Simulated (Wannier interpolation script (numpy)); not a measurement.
# InTe: spin Hall effect against filling

InTe, cubic, space group Fm3̄m (No. 225), a = 6.160 Å. The run is a PBE calculation with spin–orbit coupling in the unnamed code; Wannier functions (4 × 4 × 4 k-points) carry it to the 88 × 88 × 88 points of the sum, with Fermi occupations at 300 K. σ^z_xy is the flow along x of spin along z, driven by a field along y. Values are in (ħ/e) S/cm and double in the other common unit, ħ/2e. In this cubic crystal one number holds for every such set of perpendicular axes, up to the sign.

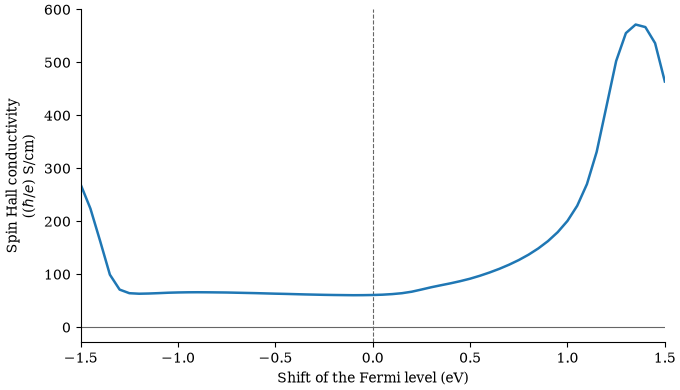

The spin Hall conductivity of the neutral crystal, at zero shift, is 61 (ħ/e) S/cm. Within 0.1 eV to either side it stays between 60 and 62 (ħ/e) S/cm. It keeps its sign over the range shown. The curve lies farthest from zero at +1.35 eV, with 572 (ħ/e) S/cm. Other potentials or Wannier functions can move such values by a tenth or more. Small kinks in the curve can come from the finite mesh. Moving along the axis means filling or emptying the same bands, so it only hints at what an alloy would do. Impurity scattering (skew scattering, side jump) isn't included. InTe takes another structure at room conditions.

Measured cost: 9.9 s on 4 threads of Intel Xeon Platinum 8488C (Sapphire Rapids), shared host (Wannier interpolation script, sums over meshes up to 88×88×88, PBE, spin-orbit, InTe, 2 atoms, k-mesh 4×4×4, cutoff 420 eV). The earlier runs whose files it reads are not counted.
